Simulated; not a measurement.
# A low-energy model for NaNiO2 (C2/m): bands, U and J

Aim: U, U′ and J for the Ni eg shell of NaNiO2 (C2/m).

Main program and level: unnamed code; non-magnetic LDA, then constrained RPA, plane waves, PAW.

## (1) The structure

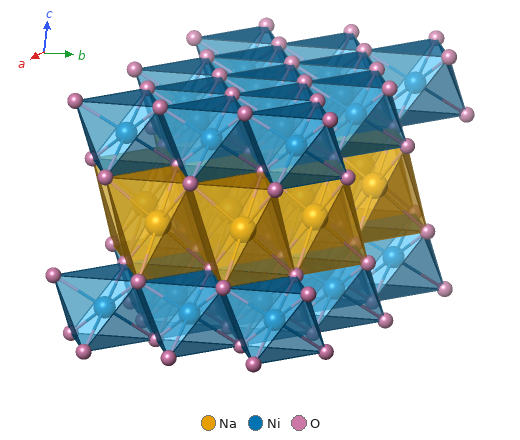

Start, viewed slightly off an axis; sodium orange, nickel blue, oxygen pink. 2×2×1 cells are drawn. This picture shows the conventional cell, with its axes. Some periodic images of atoms are drawn too.

The cell and positions come from the Crystallography Open Database and are kept as given unless a step says otherwise. The program's search for lower electronic states was switched off, so nothing shows that the state found is the lowest. The default PAW set here is soft_2. Its files were made with PBE.

## (2) LDA bands and orbital weights

This step: DFT, LDA, plane waves, PAW.

Contents of input.yaml:

```yaml
crystal:
  lattice:
    - [-2.03244917, -0.01012377, -2.23968143]
    - [-0.01012377, -2.03244917, -2.23968143]
    - [-2.36130828, -2.36130828, 4.48291717]
  atoms:
    - { symbol: Na, position: [0.5, 0.5, 0.5] }
    - { symbol: Ni, position: [0.0, 0.0, 0.0] }
    - { symbol: O, position: [0.278, 0.278, 0.795] }
    - { symbol: O, position: [0.722, 0.722, 0.205] }
kpoints:
  mp_grid: { grid: [8, 8, 4] }
  band_path:
    path:
      - [[0.0, 0.0, 0.0], [-0.33204316, 0.33204316, 0.0]]
      - [[-0.66795684, -0.33204316, 0.0], [-0.5, -0.5, 0.0], [0.0, 0.0, 0.0], [-0.5, -0.5, 0.5], [-0.69535258, -0.30464742, 0.5]]
      - [[-0.30464742, 0.30464742, 0.5], [0.0, 0.0, 0.5], [0.0, 0.0, 0.0]]
      - [[-0.5, 0.0, 0.5], [0.0, 0.0, 0.0], [-0.5, 0.0, 0.0]]
    npoints: 10
hamiltonian:
  xc: lda
scf:
  occupations: { method: gaussian, width: 0.08 }
  n_extra_bands: 19
  max_iter: 150
  lower_state_search: "off"
output:
  eigenvalues: true
  fatbands: true
  write_density: true
  write_potential: true
  elf: true
  volumetric_format: npy
```

Started as:

```
dft run input.yaml --threads 8 --pin off --max-ram 14745MiB --backend cpu --events-out ev --progress --plain --runs-dir out
```

Numbers of over 12 decimals in the logs are rounded to 6 here.

Log:

```text
scf.n_extra_bands = 19 over 20 filled bands (N_el = 39.0): the run solves 39 bands
Engine: dft, aarch64-unknown-linux-gnu
Pseudopotentials: kind: paw
Pseudopotential: Na, paw, valence charge 9, recommended cutoff 420 eV (normal), Na.paw
Pseudopotential: Ni, paw, valence charge 18, recommended cutoff 420 eV (normal), Ni.paw
Pseudopotential: O, paw, valence charge 6, recommended cutoff 420 eV (normal), O.paw
Functional definition: SPW92
  exchange = slater_x
  correlation = pw_c
Crystal: 4 atoms, lattice volume = 39.908 Å³
Basis set: ecut = 420 eV, 775 PW (Γ)
Bands: 39, of which v1, the nominal top of the filled ones, is band 20 counted from 1 (19 counted from 0)
Symmetry: 4 space group operations
Space group: C2/m (ITA 12), of the structure as read, at distance tolerance 3.4e-5 Å
k-points: 78 of 256
Non-local potential: Na, projectors of the file, l = 0: 3, l = 1: 2, l = 2: 1
Non-local potential: Ni, projectors of the file, l = 0: 3, l = 1: 2, l = 2: 3, l = 3: 1
Non-local potential: O, projectors of the file, l = 0: 2, l = 1: 2, l = 2: 1
PAW form: soft (Blöchl's): semilocal exchange-correlation on the pseudo side does not see the compensation charge
PAW frozen core: Na, regenerated for the run's functional, and the local potential with it (the file was generated under x = pbe(κ = 0.804, μ = 0.219515), c = pbe(β = 0.066725))
PAW frozen core: Ni, regenerated for the run's functional, and the local potential with it (the file was generated under x = pbe(κ = 0.804, μ = 0.219515), c = pbe(β = 0.066725))
PAW frozen core: O, regenerated for the run's functional, and the local potential with it (the file was generated under x = pbe(κ = 0.804, μ = 0.219515), c = pbe(β = 0.066725))
PAW one-centre angular grid: Na, 110 points (default); XC on 64 Gauss nodes
PAW one-centre angular grid: Ni, 590 points (default); XC on 64 Gauss nodes
PAW one-centre angular grid: O, 110 points (default); XC on 64 Gauss nodes
Initial density: superposition of atomic densities (neutral atoms: chi_scale 0, normalization atom), corrected by the library's trained network
Initial wavefunctions: pseudopotential atomic-orbital guess
Functional: x = slater, c = lda
SCF iter   1: F=—  HF=-8349.913883 eV  |F-HF|=—  |Δ(HF+E_count)|=         —  Δρ=2.48e-2  dr2=1.44e-1  ethr=1.77e-3  ⟨swp⟩=5.4  Hψ=12691  notcnv=0  defer=572
preconditioner: auto → LDOS  [metal: Δε(μ)=0.014 eV  Ē_g=27.032 eV  σ=0.080 eV  W_gap=0.10  n_scr=16 (ndim 8)  ℏωp=31.7 eV  f_vac=0.059  D(μ)=5.28/eV (n_scr^D=80)  β→1.0]
SCF iter   2: F=—  HF=-8349.902716 eV  |F-HF|=—  |Δ(HF+E_count)|=   1.12e-2  Δρ=2.53e-2  dr2=1.11e-1  ethr=3.70e-4  ⟨swp⟩=2.0  Hψ=5361  notcnv=0  defer=972
SCF iter   3: F=—  HF=-8349.869229 eV  |F-HF|=—  |Δ(HF+E_count)|=   3.35e-2  Δρ=7.32e-3  dr2=1.11e-2  ethr=2.85e-4  ⟨swp⟩=2.8  Hψ=3987  notcnv=0  defer=972
SCF iter   4: F=—  HF=-8349.867837 eV  |F-HF|=—  |Δ(HF+E_count)|=   1.39e-3  Δρ=6.91e-3  dr2=1.30e-2  ethr=2.85e-5  ⟨swp⟩=2.5  Hψ=2830  notcnv=0  defer=972
SCF iter   5: F=—  HF=-8349.866868 eV  |F-HF|=—  |Δ(HF+E_count)|=   9.69e-4  Δρ=4.78e-3  dr2=6.53e-3  ethr=2.85e-5  ⟨swp⟩=1.0  Hψ=2275  notcnv=0  defer=972
SCF iter   6: F=—  HF=-8349.866487 eV  |F-HF|=—  |Δ(HF+E_count)|=   3.81e-4  Δρ=3.42e-3  dr2=3.61e-3  ethr=1.67e-5  ⟨swp⟩=1.0  Hψ=2235  notcnv=0  defer=972
SCF iter   7: F=—  HF=-8349.866221 eV  |F-HF|=—  |Δ(HF+E_count)|=   2.66e-4  Δρ=1.84e-3  dr2=1.12e-3  ethr=9.24e-6  ⟨swp⟩=1.0  Hψ=2091  notcnv=0  defer=972
SCF iter   8: F=—  HF=-8349.866085 eV  |F-HF|=—  |Δ(HF+E_count)|=   1.35e-4  Δρ=2.50e-4  dr2=1.38e-5  ethr=2.88e-6  ⟨swp⟩=1.0  Hψ=2319  notcnv=0  defer=972
SCF iter   9: F=—  HF=-8349.866079 eV  |F-HF|=—  |Δ(HF+E_count)|=   6.25e-6  Δρ=6.86e-5  dr2=8.09e-7  ethr=3.55e-8  ⟨swp⟩=1.9  Hψ=2767  notcnv=0  defer=967
SCF iter  10: F=-8349.866079 eV  HF=-8349.866079 eV  |F-HF|=1.49e-9  |Δ(HF+E_count)|=   2.22e-7  Δρ=2.27e-5  dr2=7.79e-8  ethr=2.56e-10  ⟨swp⟩=7.6  Hψ=13891  notcnv=0
SCF 1 converged in 10 iterations: F = -8349.866079 eV  dr2 = 7.79e-8
  greatest PAW one-centre occupation: 1.001 electrons in one spin orbital (limit 2), on the Ni atom at site 1 (counted from 0), in its partial waves of l = 1
NSCF: frozen V_eff on 94 k-points
SCF converged after 10 iterations
Free energy (F): -8349.866079 eV
Harris-Foulkes:  -8349.866079 eV  (|F-HF|=1.49e-9)
Internal energy: -8349.848374 eV  (E = F + TS)
E sigma→0 (E₀):  -8349.857227 eV
Entropy (-TS):   -0.017705 eV (-4.426 meV/atom)
Fermi energy:    9.439278 eV
--- Per-component energies (eV) ---
  E_band       = -594.397109
  E_kinetic    = 744.218525
  E_local      = -6201.004804  (includes V_loc(G=0)·N_el)
  E_nonlocal   = 853.930517
  E_hartree    = 2491.409257
  E_xc         = -266.308400
  E_vxc        = -343.725115  (∫ρ·V_xc dr)
  E_paw        = -2097.046335  (= ΣΔE_a)
  E_vpaw       = -630.627666  (= ΣTr[D̂ρ^β])
  E_aug_tail   = 0.005121  (compensation charges beyond the density's cutoff)
  E_ewald      = -3875.821107
  E_core_change = 0.768853  (= ΣΔE_core)
  E_smearing   = -0.017705  (= −TS)
  E_closure    = -0.000000  (closes the sum)
  Σ components = -8349.866079   (vs F -8349.866079, Δ=0.00e0)
--- Band table (eV; the first three rows and the last of 78) ---
  k-point 0: bands = [... 16 lower, 7.3833, 7.4767, 8.0762, 9.8121, 10.2533, 12.8102, 16.5901, 18.6891, ... 15 higher]
  k-point 1: bands = [... 16 lower, 7.3099, 7.4775, 8.1551, 9.8495, 10.2826, 13.5298, 16.2183, 18.5443, ... 15 higher]
  k-point 2: bands = [... 16 lower, 7.2892, 7.4782, 8.1857, 9.8826, 10.3111, 14.8869, 15.1219, 18.4631, ... 15 higher]
  k-point 77: bands = [... 16 lower, 7.4052, 7.8709, 8.1771, 9.4710, 10.1955, 17.5650, 18.1209, 19.0086, ... 15 higher]
```

Elapsed: 1.5 s, on 8 threads of Arm Neoverse V2, shared host; peak memory 0.43 GiB; 9.8 s of CPU time.

The electronic bands at the labelled points (eV, zero at the Fermi level):

```tsv
point	band 16	band 17	band 18	band 19	band 20	band 21	band 22	band 23
Γ	-2.18	-2.06	-1.96	-1.36	0.37	0.81	3.37	7.15
C	-3.87	-1.80	-1.38	-1.18	-0.09	0.30	8.98	9.22
jump to C2	-3.87	-1.80	-1.38	-1.18	-0.09	0.30	8.98	9.22
Y2	-3.11	-2.12	-1.57	-1.28	0.21	0.77	7.01	8.74
Γ	-2.18	-2.06	-1.96	-1.36	0.37	0.81	3.37	7.15
M2	-3.11	-2.03	-1.57	-1.26	0.03	0.76	8.13	8.68
D	-3.91	-1.84	-1.47	-1.07	-0.03	0.30	8.57	9.19
jump to D2	-3.91	-1.84	-1.47	-1.07	-0.03	0.30	8.57	9.19
A	-2.18	-2.15	-1.96	-1.25	0.44	0.87	5.45	5.68
Γ	-2.18	-2.06	-1.96	-1.36	0.37	0.81	3.37	7.15
jump to L2	-3.07	-2.11	-1.68	-1.36	0.28	0.56	6.96	8.92
Γ	-2.18	-2.06	-1.96	-1.36	0.37	0.81	3.37	7.15
V2	-3.23	-2.03	-1.68	-1.33	0.17	0.50	8.54	8.56
```

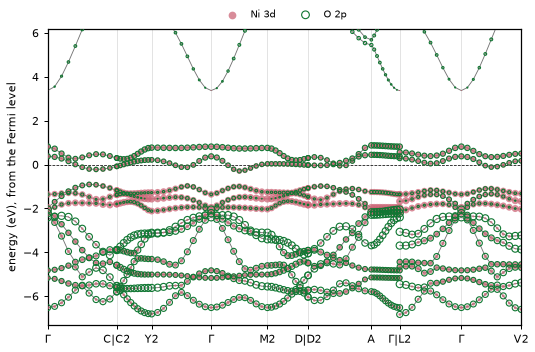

Electronic bands along the path; dots are coloured as in the legend, and their area grows with the weight.

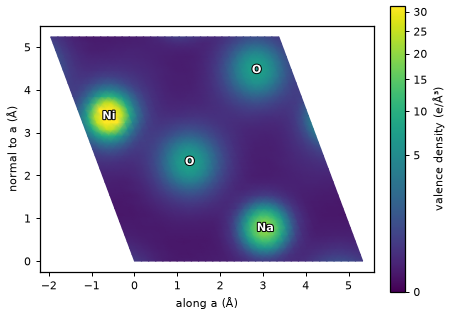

Valence density in the ac plane of the conventional cell at fractional y = 0.500, with atoms of Na and Ni and O within 0.2 Å of it. It is the smooth field of the valence electrons, not physical close to the nuclei. The map starts off the cell's origin, so that atoms lie inside it. The colour scale is stretched toward low values.

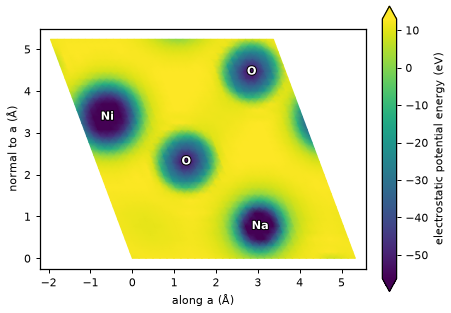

Electrostatic potential energy in the ac plane of the conventional cell at fractional y = 0.500, with atoms of Na and Ni and O within 0.2 Å of it. With pseudopotentials it is smooth inside the atoms' cores, unlike the true potential. The map starts off the cell's origin, so that atoms lie inside it.

## (3) Constrained RPA: Ni eg, bands v1 to c1, 8×8×4 mesh, medium accuracy

Constrained RPA screens the interaction with every transition except those inside the target bands, which a later many-body model would treat itself.

This step: constrained RPA on LDA, plane waves, PAW.

input.yaml, the sections that differ from step 2:

```yaml
kpoints:
  mp_grid: { grid: [8, 8, 4] }
output:
  crpa:
    kmesh: [8, 8, 4]
    target_bands: [v1, c1]
    projections: [{ species: Ni, l: d, shell: 3, orbitals: [dz2, dx2-y2] }]
  local_orbitals:
    kmesh: [8, 8, 4]
    orbitals: [{ species: Ni, l: d, shell: 3, orbitals: [dz2, dx2-y2] }]
    window: { bands: [v1, c1] }
    seedname: lo
# crystal, hamiltonian, scf: as in step 2
```

Log:

```text
[...]
Crystal: 4 atoms, lattice volume = 39.908 Å³
Basis set: ecut = 420 eV, 775 PW (Γ)
Bands: 39, of which v1, the nominal top of the filled ones, is band 20 counted from 1 (19 counted from 0)
[... 1 set-up line as in the run before ...]
[...]
k-points: 78 of 256
[...]
SCF iter   1: F=—  HF=-8349.913873 eV  |F-HF|=—  |Δ(HF+E_count)|=         —  Δρ=2.48e-2  dr2=1.44e-1  ethr=1.77e-3  ⟨swp⟩=5.4  Hψ=12691  notcnv=0  defer=572
[...]
SCF iter  10: F=-8349.866079 eV  HF=-8349.866079 eV  |F-HF|=1.49e-9  |Δ(HF+E_count)|=   2.22e-7  Δρ=2.27e-5  dr2=7.79e-8  ethr=2.56e-10  ⟨swp⟩=7.6  Hψ=13890  notcnv=0
SCF 1 converged in 10 iterations: F = -8349.866079 eV  dr2 = 7.79e-8
[...]
NSCF: frozen V_eff on 80 k-points
[...]
cRPA screening: q 1/256
cRPA screening: q 2/256
cRPA screening: q 4/256 (q-point 3)
cRPA screening: q 5/256
cRPA screening: q 9/256 (q-point 6)
cRPA screening: q 13/256 (q-point 7)
cRPA screening: q 17/256 (q-point 8)
cRPA screening: q 21/256 (q-point 9)
cRPA screening: q 25/256 (q-point 10)
cRPA screening: q 29/256 (q-point 11)
cRPA screening: q 33/256 (q-point 12)
cRPA screening: q 37/256 (q-point 13)
cRPA screening: q 41/256 (q-point 14)
cRPA screening: q 45/256 (q-point 15)
cRPA screening: q 49/256 (q-point 16)
cRPA screening: q 53/256 (q-point 17)
cRPA screening: q 55/256 (q-point 18)
cRPA screening: q 59/256 (q-point 19)
cRPA screening: q 61/256 (q-point 37)
cRPA screening: q 63/256 (q-point 38)
cRPA screening: q 65/256 (q-point 39)
cRPA screening: q 67/256 (q-point 40)
cRPA screening: q 69/256 (q-point 41)
cRPA screening: q 73/256 (q-point 42)
cRPA screening: q 77/256 (q-point 43)
cRPA screening: q 81/256 (q-point 44)
cRPA screening: q 85/256 (q-point 45)
[...]
cRPA screening: q 237/256 (q-point 115)
cRPA screening: q 241/256 (q-point 116)
cRPA screening: q 245/256 (q-point 117)
cRPA screening: q 247/256 (q-point 118)
cRPA screening: q 251/256 (q-point 119)
cRPA screening: q 253/256 (q-point 145)
cRPA screening: q 254/256 (q-point 146)
cRPA screening: q 256/256 (q-point 147)
SCF converged after 10 iterations
Free energy (F): -8349.866079 eV
[...]
Internal energy: -8349.848374 eV  (E = F + TS)
E sigma→0 (E₀):  -8349.857227 eV
Entropy (-TS):   -0.017705 eV (-4.426 meV/atom)
Fermi energy:    9.439278 eV
[...]
--- Band table (eV; the first three rows and the last of 78) ---
  k-point 0: bands = [... 16 lower, 7.3833, 7.4767, 8.0762, 9.8121, 10.2533, 12.8102, 16.5901, 18.6891, ... 15 higher]
  k-point 1: bands = [... 16 lower, 7.3099, 7.4775, 8.1551, 9.8495, 10.2826, 13.5298, 16.2183, 18.5443, ... 15 higher]
  k-point 2: bands = [... 16 lower, 7.2892, 7.4782, 8.1857, 9.8826, 10.3111, 14.8869, 15.1219, 18.4631, ... 15 higher]
  k-point 77: bands = [... 16 lower, 7.4052, 7.8709, 8.1771, 9.4710, 10.1955, 17.5650, 18.1209, 19.0086, ... 15 higher]
--- cRPA (band scheme, projected local orbitals): target bands 20..21 (1-based), 2 Wannier function(s), 8×8×4 mesh, 42 bands' worth read of 47 solved, ecut_chi 136.0 eV, v(q+G=0) probe_charge, pair densities all_electron ---
  χ-basis size per q: N_G = 137..156
  window electrons = 1.0000, filled by tetrahedron_uncorrected; constrained ε̄⁻¹(q = 0, 0) head = 0.147069; min gauge Gram eig = 0.3871
  Kanamori averages over each shell's own Wannier functions (sites counted from 0, functions from 1):
    Site 1, 3D, 2 of 5 d orbitals (Wannier functions 1, 2; wannier90's mr 1, 4):
      screened: U = 2.0564 eV, U' = 1.2992 eV, J = 0.3134 eV
      screened, to within: U = 3.5e-3 eV, U' = 3.5e-3 eV, J = 4.3e-4 eV
      bare: V = 14.2913 eV, V' = 12.8082 eV, J = 0.6018 eV
  Hermiticity witness max|P − P†| over intra, direct and exchange elements: 1.24e-14 eV (screened), 1.40e-23 eV (bare)
  Reality witness max|Im| over intra, direct and exchange elements: 2.07e-21 eV (screened), 2.86e-19 eV (bare)
```

It took 5.4 min on 8 threads; peak memory 0.67 GiB; 39 min of CPU time.

Numbers from this step:

- U: 2.056 eV
- U prime (inter-orbital): 1.299 eV
- J: 0.3134 eV
- bare V: 14.29 eV
- bare J: 0.6018 eV
- stated bound on U: 0.003444 eV
- U over bare V: 0.1439
- electrons in the window: 1.0000
- head of the constrained inverse dielectric matrix: 0.1471
- least eigenvalue of the projection's overlap: 0.3871
- target functions: 2
- bands in the sums: 42
- r.m.s. miss of the model bands: 0.003647 eV
- width of the target bands: 1.344 eV
- weight of the projected orbitals in the window: 0.5151

On the Ni eg shell, screening brings the on-site interaction from 14.3 eV down to U = 2.06 eV.

Kanamori averages over each shell's functions. Crpa shells, by row:

```tsv
site	element	shell	orbitals	U (eV)	U' (eV)	J (eV)	bare V (eV)	bare V' (eV)	bare J (eV)	bound on U (eV)
2	Ni	3D	2	2.056	1.299	0.3134	14.29	12.81	0.6018	0.003444
```

Density-density elements U_iijj, eV. U matrix, by row:

```tsv
orbital	Ni2 dz2	Ni2 dx2-y2
Ni2 dz2	1.999	1.299
Ni2 dx2-y2	1.299	2.113
```

Exchange elements U_ijji, eV. J matrix, by row:

```tsv
orbital	Ni2 dz2	Ni2 dx2-y2
Ni2 dz2	-	0.313
Ni2 dx2-y2	0.313	-
```

Projected local orbitals of the target window. The electronic bands at the labelled points (eV, zero at the Fermi level; # counts the bands kept):

```tsv
point	#1	#2
Γ	0.37	0.81
C	-0.08	0.30
jump to C2	-0.08	0.30
Y2	0.21	0.77
Γ	0.37	0.81
M2	0.03	0.76
D	-0.03	0.30
jump to D2	-0.03	0.30
A	0.44	0.87
Γ	0.37	0.81
jump to L2	0.28	0.56
Γ	0.37	0.81
V2	0.17	0.50
```

The same for Kohn-Sham, solved directly:

```tsv
point	#1	#2
Γ	0.37	0.81
C	-0.09	0.30
C2	-0.09	0.30
Y2	0.21	0.77
Γ	0.37	0.81
M2	0.03	0.76
D	-0.03	0.30
D2	-0.03	0.30
A	0.44	0.87
Γ	0.37	0.81
L2	0.28	0.56
Γ	0.37	0.81
V2	0.17	0.50
```

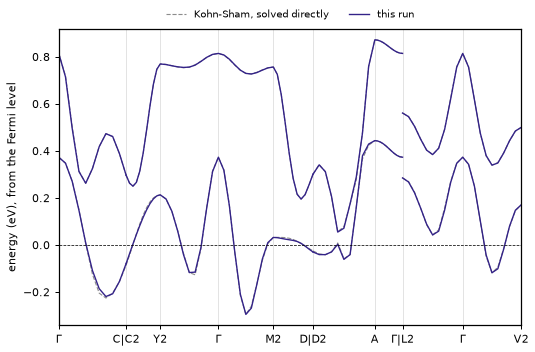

Electronic bands along the path; dashed: Kohn-Sham, solved directly.

Onsite levels, by row:

```tsv
orbital	level less Fermi level (eV)
Ni2 dz2	0.0409
Ni2 dx2-y2	0.3863
```

Largest distinct elements between sites. Hoppings, by row:

```tsv
from	to	cell	distance (Å)	t (eV)
Ni2 dx2-y2	Ni2 dx2-y2	-2 2 0	5.72	0.1093
Ni2 dx2-y2	Ni2 dx2-y2	1 -1 0	2.86	0.0727
Ni2 dz2	Ni2 dz2	-2 0 0	6.049	0.0612
Ni2 dx2-y2	Ni2 dz2	-1 0 0	3.024	-0.0382
Ni2 dx2-y2	Ni2 dx2-y2	1 1 1	6.228	0.0336
Ni2 dz2	Ni2 dx2-y2	-2 0 0	6.049	-0.0324
Ni2 dz2	Ni2 dz2	-1 1 0	2.86	-0.0219
Ni2 dz2	Ni2 dx2-y2	-1 1 -1	6.279	-0.0211
Ni2 dz2	Ni2 dz2	0 1 0	3.024	0.0209
Ni2 dz2	Ni2 dz2	-1 1 1	6.279	0.0182
Ni2 dz2	Ni2 dz2	-1 -1 0	5.33	0.0149
Ni2 dx2-y2	Ni2 dx2-y2	2 -1 1	6.806	-0.0134
```

## (4) Outcome

| Item | Value |
| --- | --- |
| Ni eg | U 2.06 eV, U′ 1.30 eV, J 0.31 eV, bare V 14.3 eV |
| method | constrained RPA on non-magnetic LDA, 8×8×4 mesh, static; search for lower states off |

**Reading.** For Ni eg, screening cuts the on-site interaction from 14.29 eV to 2.06 eV. U − 2J differs from U′ by +0.13 eV, so the Kanamori relation is only rough here. U is 1.5 times the width of the target bands. The parent state is non-magnetic and the interaction static (zero frequency); U depends on the window and the orbitals, so it belongs to this model alone. The bands cross the Fermi level under this constraint, which need not be the crystal's state: magnetic order, correlation or a lattice distortion may open a gap.

[Paths, hosts, dates, memory and timing lines, banners, echoed tables and standing remarks are left out of the program output.]

[Logs are printed without paths, hosts, clocks, repeated set-up lines and the standing remarks that a program may print on its own settings, such as how far it seeks lower states.]

[Runs of the session that timed out or met a known fault of the program may be left out.]

[Hosts, paths, dates, database ids (printed as entryN), source tags and the programs' standing remarks are cut or masked in the printed files.]
